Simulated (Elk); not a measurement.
# Density of states of CrSBr by spin

CrSBr (space group Pmmn, No. 59); a = 3.540 Å, b = 4.755 Å and c = 8.394 Å. A PBE+U calculation with U = 3.5 eV on Cr d in Elk (8 × 6 × 4 k-points). The cell is a computed one from the Materials Project. Zero is the top of the valence band. The minority spin is drawn downwards.

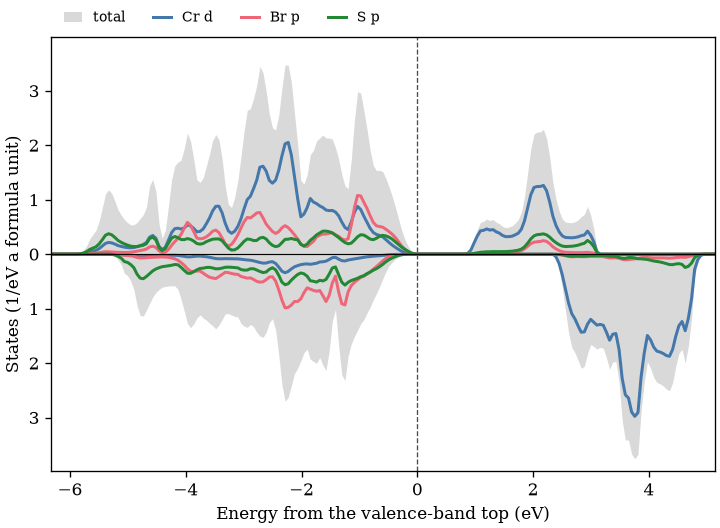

The majority spin holds 3.00 more electrons a formula unit than the minority spin, so the spin moment is 3.00 μB. No states of either spin lie in the 0.9 eV above zero. How well PBE+U does for the gap depends on U; it often stays below the measured one. Of the few simple magnetic orders tried, parallel moments have the lowest energy. That alone doesn't make CrSBr a ferromagnet, since spirals and orders with longer periods weren't among them. The curves by orbital count only what lies inside spheres round the atoms.

Measured cost: 1.8 min on 4 threads of Arm Neoverse V1, shared host (Elk, PBE+U, LAPW, spin-polarised, CrSBr, 6 atoms, k-mesh 8×6×4).
